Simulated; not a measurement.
**Single-point calculation of Sn2Pt**

Sn2Pt (Fm-3m, 3 atoms in the cell), computed with DFT PBE, spin-orbit coupling, plane waves, PAW.

The structure derives from an entry of the Crystallography Open Database. It belongs to a series of runs on one base structure; here: volume × 1.05, atoms carried along. Figures and captions count atoms from 1; the log counts them from 0 in places.

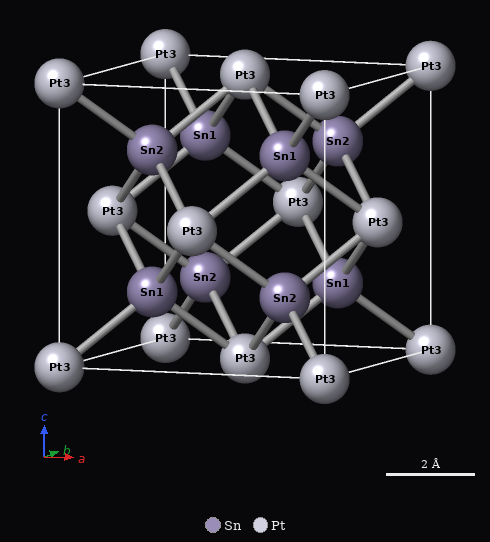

The input geometry (ball-and-stick view of the cell 4 times as large as that of the calculation, set on its symmetry axes, seen slightly off an axis; atoms are numbered from 1 in the order of the input). An atom can appear more than once, as a periodic image. Near neighbours in the periodic cell (some may lie outside the picture): Sn has 4 Pt at 2.83 Å; Pt has 8 Sn at 2.83 Å.

### The input
```yaml
crystal:
  lattice:
    - [0.0, 3.2651732321, 3.2651732321]
    - [3.2651732321, 0.0, 3.2651732321]
    - [3.2651732321, 3.2651732321, 0.0]
  atoms:
    - { symbol: Sn, position: [0.25, 0.25, 0.25] }
    - { symbol: Sn, position: [0.75, 0.75, 0.75] }
    - { symbol: Pt, position: [0.0, 0.0, 0.0] }
basis:
  ecutwfc: 420
  ecutrho_ratio: 4
kpoints:
  mp_grid: { grid: [6, 6, 6] }
hamiltonian:
  xc: pbe
scf:
  occupations: { method: gaussian, width: 0.05 }
output:
  forces: true
  stress: true
  eigenvalues: true
  populations: true
  topological_invariants: true
magnetization:
  noncollinear: true
  spin_orbit: true
```

Hardware: 4 threads of Intel Xeon (Granite Rapids), 16 GiB of memory available, shared host.

Command:
```bash
dft run input.yaml --threads 4 --pin off --max-ram 9216MiB --backend cpu --events-out ev --progress --plain --runs-dir out
```

### Log
```
band count auto-derived: 70 (N_el = 46.0; filled up to band 46; 56 without output.topological_invariants, output.pair_interaction, output.eigenstates.de_dk, output.active_space.bands or, under a hybrid functional, output.transmission)
Engine: dft, x86_64-unknown-linux-gnu
Pseudopotentials: kind: paw_fr
Pseudopotential: Sn, paw_fr, valence charge 14, recommended cutoff 420 eV (normal), Sn.paw#standard-fr
Pseudopotential: Pt, paw_fr, valence charge 18, recommended cutoff 420 eV (normal), Pt.paw#standard-fr
Functional definition: PBE
  parameter kappa = 0.804
  parameter beta = 0.06672455060314922
  exchange = pbe_x(kappa = kappa, mu = beta*pi^2/3)
  correlation = pbe_c(beta = beta)
non-collinear run that drives no moment, with spin-orbit: no starting moment large enough to seed its density (crystal.atoms[].spin), no starting occupations that ask for one, no magnetisation constraint and no magnetic field, so the semilocal B_xc is pinned to zero
Crystal: 3 atoms, lattice volume = 69.622 Å³
Basis set: ecut = 420 eV, 1363 PW (Γ), exchange–correlation on 64×64×64 points (8 copies of the dense FFT grid, shifted against one another)
Bands: 70, of which v1, the nominal top of the filled ones, is band 46 counted from 1 (45 counted from 0)
Symmetry: 48 space group operations + 48 with time reversal
Magnetic group: BNS 225.117 (UNI 1619), of the structure as read, at distance tolerance 4.1e-5 Å
k-points: 16 of 216
Projection manifold: j_resolved (fully-relativistic pseudo-atomic orbitals)
Non-local potential: Sn, projectors of the file, l = 0: 2, l = 1: 4, l = 2: 4, l = 3: 4
Non-local potential: Pt, projectors of the file, l = 0: 3, l = 1: 4, l = 2: 4, l = 3: 2
PAW form: soft (Blöchl's): semilocal exchange-correlation on the pseudo side does not see the compensation charge
PAW one-centre angular grid: Sn, 590 points (default); XC on 64 Gauss nodes
PAW one-centre angular grid: Pt, 590 points (default); XC on 64 Gauss nodes
Initial density: superposition of atomic densities (chi_scale 0.1, normalization cell, long waves kept (reshape's long-wave potential 0.00 eV rms))
Initial wavefunctions: pseudopotential atomic-orbital guess
Functional: x = pbe(κ = 0.804, μ = 0.2195149727645171), c = pbe(β = 0.06672455060314922)
SCF iter   1: F=—  HF=-24612.870127 eV  |F-HF|=—  |Δ(HF+E_count)|=         —  Δρ=8.65e-2  dr2=7.21e0  dr2_m=0.00e0 (ungated)  ethr=3.10e-3  |M|=0.00e0 ∫|m|=0.00e0 μB  |m|>n=0.0e0 m-floor=0.0e0 τ_xc=0.0e0  β_m=0.30  ⟨swp⟩=6.1  Hψ=2539  notcnv=0  defer=182
preconditioner: auto → Kerker (q_TF=auto, 2.546 Å⁻¹)  [metal: Δε(μ)=0.037 eV  Ē_g=20.864 eV  σ=0.050 eV  W_gap=0.40  n_scr=14 (ndim 8)  ℏωp=27.4 eV  f_vac=0.011  D(μ)=3.31/eV (n_scr^D=26)]
spin=Noncollinear: Kerker preconditioning applied to the charge; magnetization (m_x, m_y, m_z) channels mix plain (no charge-response kernel on spin).
SCF iter   2: F=—  HF=-24611.786454 eV  |F-HF|=—  |Δ(HF+E_count)|=    1.08e0  Δρ=3.93e-2  dr2=1.22e0  dr2_m=0.00e0 (ungated)  ethr=3.10e-3  |M|=0.00e0 ∫|m|=0.00e0 μB  |m|>n=0.0e0 m-floor=0.0e0 τ_xc=0.0e0  β_m=0.40  ⟨swp⟩=2.0  Hψ=802  notcnv=0  defer=274
preconditioner: auto → none  [insulator: Δε(μ)=0.079 eV  Ē_g=20.882 eV  σ=0.050 eV  W_gap=0.68  n_scr=14 (ndim 8)  ℏωp=27.4 eV  f_vac=0.013  D(μ)=2.75/eV (n_scr^D=14)  ε∞_Penn≈2.7]
SCF iter   3: F=—  HF=-24611.591612 eV  |F-HF|=—  |Δ(HF+E_count)|=   1.95e-1  Δρ=1.04e-2  dr2=5.07e-2  dr2_m=0.00e0 (ungated)  ethr=2.66e-3  |M|=0.00e0 ∫|m|=0.00e0 μB  |m|>n=0.0e0 m-floor=0.0e0 τ_xc=0.0e0  β_m=0.59  ⟨swp⟩=2.0  Hψ=587  notcnv=0  defer=278
SCF iter   4: F=—  HF=-24611.605427 eV  |F-HF|=—  |Δ(HF+E_count)|=   1.38e-2  Δρ=2.12e-3  dr2=5.30e-3  dr2_m=0.00e0 (ungated)  ethr=1.10e-4  |M|=0.00e0 ∫|m|=0.00e0 μB  |m|>n=0.0e0 m-floor=0.0e0 τ_xc=0.0e0  β_m=0.57  ⟨swp⟩=2.4  Hψ=891  notcnv=0  defer=276
SCF iter   5: F=—  HF=-24611.605165 eV  |F-HF|=—  |Δ(HF+E_count)|=   2.61e-4  Δρ=3.27e-4  dr2=1.10e-4  dr2_m=0.00e0 (ungated)  ethr=1.15e-5  |M|=0.00e0 ∫|m|=0.00e0 μB  |m|>n=0.0e0 m-floor=0.0e0 τ_xc=0.0e0  β_m=0.60  ⟨swp⟩=2.1  Hψ=540  notcnv=0  defer=276
SCF iter   6: F=—  HF=-24611.605175 eV  |F-HF|=—  |Δ(HF+E_count)|=   9.73e-6  Δρ=9.54e-5  dr2=3.24e-6  dr2_m=0.00e0 (ungated)  ethr=2.39e-7  |M|=0.00e0 ∫|m|=0.00e0 μB  |m|>n=0.0e0 m-floor=0.0e0 τ_xc=0.0e0  β_m=0.75  ⟨swp⟩=2.0  Hψ=562  notcnv=0  defer=276
SCF iter   7: F=—  HF=-24611.605175 eV  |F-HF|=—  |Δ(HF+E_count)|=   1.60e-7  Δρ=1.11e-5  dr2=1.16e-7  dr2_m=0.00e0 (ungated)  ethr=7.05e-9  |M|=0.00e0 ∫|m|=0.00e0 μB  |m|>n=0.0e0 m-floor=0.0e0 τ_xc=0.0e0  β_m=0.86  ⟨swp⟩=2.0  Hψ=789  notcnv=0  defer=276
SCF iter   8: F=-24611.605175 eV  HF=-24611.605175 eV  |F-HF|=9.20e-10  |Δ(HF+E_count)|=   4.11e-8  Δρ=2.02e-6  dr2=3.67e-9  dr2_m=0.00e0 (ungated)  ethr=2.17e-10  |M|=0.00e0 ∫|m|=0.00e0 μB  |m|>n=0.0e0 m-floor=0.0e0 τ_xc=0.0e0  ⟨swp⟩=11.3  Hψ=3023  notcnv=0
Converged-ψ floor refinement (derivative, response, wavefunction or occupation consumer): ⟨swp⟩=6.9  Hψ=4617  notcnv=0
SCF 1 converged in 8 iterations: F = -24611.605175 eV  dr2 = 3.67e-9
  greatest PAW one-centre occupation: 1.000 electrons in one spin orbital (limit 2), on the Pt atom at site 2 (counted from 0), in its partial waves of l = 0
NSCF: frozen V_eff on 28 k-points
SCF converged after 8 iterations
Magnetization: |M| = 0.0000 μB,  M = (+0.0000, +0.0000, +0.0000) μB
Absolute magnetization: 0.0000 μB (∫|m|)
  site 0: m = (+0.0000, +0.0000, +0.0000) μB, |m| = 0.0000 μB  (R = 1.17 Å)
  site 1: m = (+0.0000, +0.0000, +0.0000) μB, |m| = 0.0000 μB  (R = 1.17 Å)
  site 2: m = (+0.0000, +0.0000, +0.0000) μB, |m| = 0.0000 μB  (R = 1.17 Å)
Free energy (F): -24611.605175 eV
Harris-Foulkes:  -24611.605175 eV  (|F-HF|=9.20e-10)
Internal energy: -24611.602741 eV  (E = F + TS)
E sigma→0 (E₀):  -24611.603958 eV
Entropy (-TS):   -0.002434 eV (-0.811 meV/atom)
Fermi energy:    13.654026 eV
--- Per-component energies (eV) ---
  E_band       = -405.829539
  E_kinetic    = 1012.949120
  E_local      = -3909.382949  (includes V_loc(G=0)·N_el)
  E_nonlocal   = 123.461959
  E_hartree    = 1931.242022
  E_xc         = -1028.001933
  E_vxc        = -496.169385  (∫ρ·V_xc dr)
  E_paw        = -17760.378508  (= ΣΔE_a)
  E_vpaw       = -999.172823  (= ΣTr[D̂ρ^β])
  E_aug_tail   = 0.000158  (compensation charges beyond the density's cutoff)
  E_ewald      = -4981.492608
  E_smearing   = -0.002434  (= −TS)
  E_closure    = 0.000000  (closes the sum)
  Σ components = -24611.605175   (vs F -24611.605175, Δ=0.00e0)
--- Forces (eV/Å), atoms counted from 1 ---
  atom   1  Sn    -0.00000000    -0.00000000     0.00000000
  atom   2  Sn     0.00000000     0.00000000    -0.00000000
  atom   3  Pt    -0.00000000     0.00000000    -0.00000000
  max |Σ_I F_I| component: 6.94e-18 eV/Å
--- Stress (GPa, compression-positive) ---
        0.915937       0.000000       0.000000
        0.000000       0.915937       0.000000
        0.000000       0.000000       0.915937
  P = ⅓ Tr σ = 0.9159 GPa (9.159 kbar)
--- Band table (eV; the first three rows and the last of 16) ---
  k-point 0: bands = ["-84.9550", "-84.9550", "-50.3060", "-50.3060", "-35.3493", "-35.3493", "-35.3493", "-35.3493", "-8.6219", "-8.6219", "-8.6219", "-8.6219", "-8.5721", "-8.5721", "-8.5721", "-8.5721", "-7.6245", "-7.6245", "-7.6128", "-7.6128", "-7.6128", "-7.6128", "-7.4899", "-7.4899", "-7.4674", "-7.4674", "-7.4674", "-7.4674", "2.3197", "2.3197", "8.4226", "8.4226", "8.4226", "8.4226", "8.8385", "8.8385", "10.3464", "10.3464", "10.3464", "10.3464", "10.6633", "10.6633", "15.3918", "15.3918", "16.0375", "16.0375", "16.0375", "16.0375", "16.0420", "16.0420", "16.8081", "16.8081", "16.8081", "16.8081", "17.4673", "17.4673", "17.8639", "17.8639", "17.8639", "17.8639", "17.8762", "17.8762", "21.2944", "21.2944", "22.5257", "22.5257", "22.5257", "22.5257", "29.7047", "29.7047"]
  k-point 1: bands = ["-84.9550", "-84.9550", "-50.3061", "-50.3061", "-35.3494", "-35.3494", "-35.3493", "-35.3493", "-8.6161", "-8.6161", "-8.6149", "-8.6149", "-8.5749", "-8.5749", "-8.5731", "-8.5731", "-7.6161", "-7.6161", "-7.6058", "-7.6058", "-7.6052", "-7.6052", "-7.4971", "-7.4971", "-7.4815", "-7.4815", "-7.4796", "-7.4796", "2.6325", "2.6325", "7.7382", "7.7382", "8.5030", "8.5030", "8.8649", "8.8649", "10.1252", "10.1252", "10.3502", "10.3502", "11.5371", "11.5371", "13.4096", "13.4096", "14.6445", "14.6445", "15.1147", "15.1147", "16.2852", "16.2852", "16.6722", "16.6722", "16.8188", "16.8188", "17.7820", "17.7820", "18.2834", "18.2834", "18.6900", "18.6900", "20.8853", "20.8853", "22.6791", "22.6791", "23.3338", "23.3338", "23.3920", "23.3920", "28.5612", "28.5612"]
  k-point 2: bands = ["-84.9550", "-84.9550", "-50.3061", "-50.3061", "-35.3497", "-35.3497", "-35.3493", "-35.3493", "-8.6022", "-8.6022", "-8.6005", "-8.6005", "-8.5801", "-8.5801", "-8.5775", "-8.5775", "-7.5924", "-7.5924", "-7.5851", "-7.5851", "-7.5832", "-7.5832", "-7.5208", "-7.5208", "-7.5147", "-7.5147", "-7.5109", "-7.5109", "3.5190", "3.5190", "6.4777", "6.4777", "8.6366", "8.6366", "9.1889", "9.1889", "9.8122", "9.8122", "10.4690", "10.4690", "10.7897", "10.7897", "13.3383", "13.3383", "13.5335", "13.5335", "13.9743", "13.9743", "15.3601", "15.3601", "16.4485", "16.4485", "16.5640", "16.5640", "18.9981", "18.9981", "19.9825", "19.9825", "20.4733", "20.4733", "24.3194", "24.3194", "24.8635", "24.8635", "25.2523", "25.2523", "25.3106", "25.3106", "26.2391", "26.2391"]
  k-point 15: bands = ["-84.9550", "-84.9550", "-50.3061", "-50.3061", "-35.3498", "-35.3498", "-35.3496", "-35.3496", "-8.6147", "-8.6147", "-8.6054", "-8.6054", "-8.5740", "-8.5740", "-8.5695", "-8.5695", "-7.6062", "-7.6062", "-7.5889", "-7.5889", "-7.5701", "-7.5701", "-7.5370", "-7.5370", "-7.5158", "-7.5158", "-7.4852", "-7.4852", "5.5221", "5.5221", "6.0570", "6.0570", "7.5038", "7.5038", "8.8443", "8.8443", "9.6041", "9.6041", "9.7962", "9.7962", "10.5085", "10.5085", "10.7195", "10.7195", "11.5723", "11.5723", "14.3942", "14.3942", "16.9652", "16.9652", "17.4099", "17.4099", "19.9083", "19.9083", "20.1371", "20.1371", "21.5692", "21.5692", "23.1074", "23.1074", "23.7768", "23.7768", "24.7300", "24.7300", "24.9801", "24.9801", "25.4995", "25.4995", "26.0926", "26.0926"]
--- Löwdin populations: 3 sites ---
  site symbol       q [e]
     0     Sn     13.9920
     1     Sn     13.9920
     2     Pt     17.7860
  spilling = 0.005002 (of n_electrons = 46.000000)
--- Topological invariants of the lowest 46 bands, as many as the electrons (of this functional, at the state reached) ---
  no Z2 indices: the filled and the empty bands touch
  bands 46 and 47 are not found separated in these cells of the mesh, within one of each symmetry-equivalent set of those that the search began with, neighbours on one line: 6
    smallest gap kept 0 eV, known to 2.7e-4 eV, at k = (0.0000, 0.0000, 1.0000) in reciprocal vectors, cells: 2
    smallest gap kept 2.98e-4 eV, known to 4.3e-4 eV, at k = (0.3720, 0.3720, 0.3720) in reciprocal vectors, cells: 1
    smallest gap kept 0.0011 eV, known to 5.2e-4 eV, at k = (0.0000, 0.3720, 0.9999) in reciprocal vectors, cells: 1
    smallest gap kept 0.0011 eV, known to 4.8e-4 eV, at k = (0.0001, 0.0001, 0.3721) in reciprocal vectors, cells: 2
  smallest direct gap kept (no minimum is searched for): 0 eV, known to 2.7e-4 eV, at k = (0.0000, 0.0000, 0.0000) in reciprocal vectors
  plane       ν
  k1 = 0      –   in a cell that reaches it, or an image of one, bands 46 and 47 touch: smallest gap kept 0 eV, known to 2.7e-4 eV, at k = (0.0000, 0.0000, 0.0000) in reciprocal vectors
  k1 = 1/2    0
  k2 = 0      –   in a cell that reaches it, or an image of one, bands 46 and 47 touch: smallest gap kept 0 eV, known to 2.7e-4 eV, at k = (0.0000, 0.0000, 0.0000) in reciprocal vectors
  k2 = 1/2    0
  k3 = 0      –   in a cell that reaches it, or an image of one, bands 46 and 47 touch: smallest gap kept 0 eV, known to 2.7e-4 eV, at k = (0.0000, 0.0000, 0.0000) in reciprocal vectors
  k3 = 1/2    0
```

### File populations.tsv
```
# site	symbol	l	j	q
# orbitals = lowdin
# n_electrons = 46.000000
# spilling = 0.005002
0	Sn	0_5S	0.5	1.540761
0	Sn	1_5P	0.5	0.867544
0	Sn	1_5P	1.5	1.588758
0	Sn	2_4D	1.5	3.998067
0	Sn	2_4D	2.5	5.996823
1	Sn	0_5S	0.5	1.540761
1	Sn	1_5P	0.5	0.867544
1	Sn	1_5P	1.5	1.588758
1	Sn	2_4D	1.5	3.998067
1	Sn	2_4D	2.5	5.996823
2	Pt	0_5S	0.5	1.965553
2	Pt	0_6S	0.5	0.792405
2	Pt	1_5P	0.5	1.997928
2	Pt	1_5P	1.5	3.992642
2	Pt	2_5D	1.5	3.738098
2	Pt	2_5D	2.5	5.299371
```

### Summary

```tsv
quantity	value
outcome	converged
space group (tolerance 0.01 Å)	Fm-3m (225)
electrons treated	46
free energy	−24611.6052 eV
Fermi energy	13.654 eV
gap on the k-point mesh	none (metallic)
net moment of the cell	0.00 μB
integrated absolute moment	0.00 μB
pressure	0.92 GPa
largest force (length of the vector)	under 0.001 eV/Å
wall time	1.8 min (CPU time 6.4 min)
peak memory	1.5 GiB
```
